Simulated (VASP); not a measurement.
# Band structure of TaSe₂, by element

Two layers of TaSe₂, with a = 3.510 Å in the plane. An LDA calculation by VASP (a plane-wave cutoff of 300 eV and 9 × 9 × 1 k-points). The size of the dots shows how much of each state lies on each element, as shares of the weight projected on atoms.

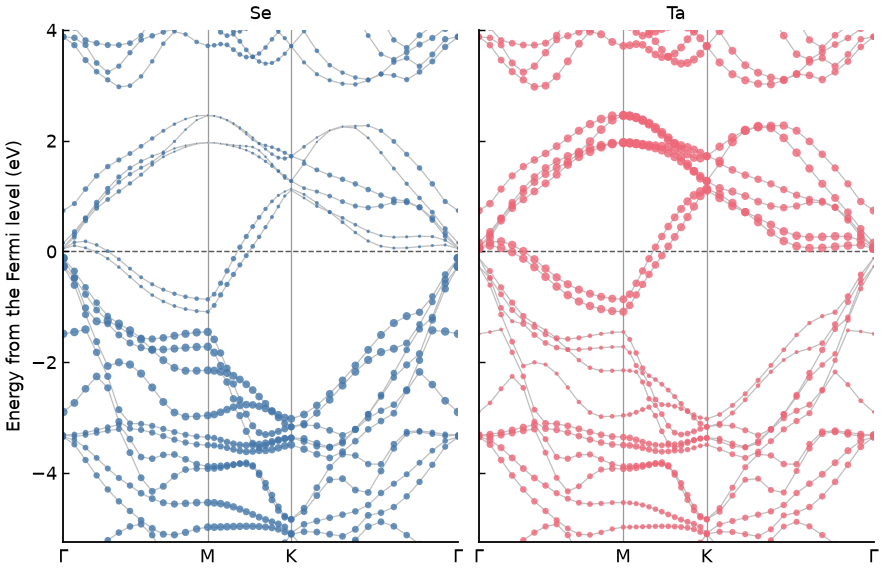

Within 0.3 eV of the Fermi level the states on these lines have 72 % of their weight on Ta and 28 % on Se. Spin–orbit coupling is left out.

The run (VASP, SCF, bands and DOS, LDA, TaSe2, 6 atoms, k-mesh 9×9×1, cutoff 300 eV) took 87 s on 2 MPI ranks of AMD EPYC 7R43 (Zen 3), shared host.
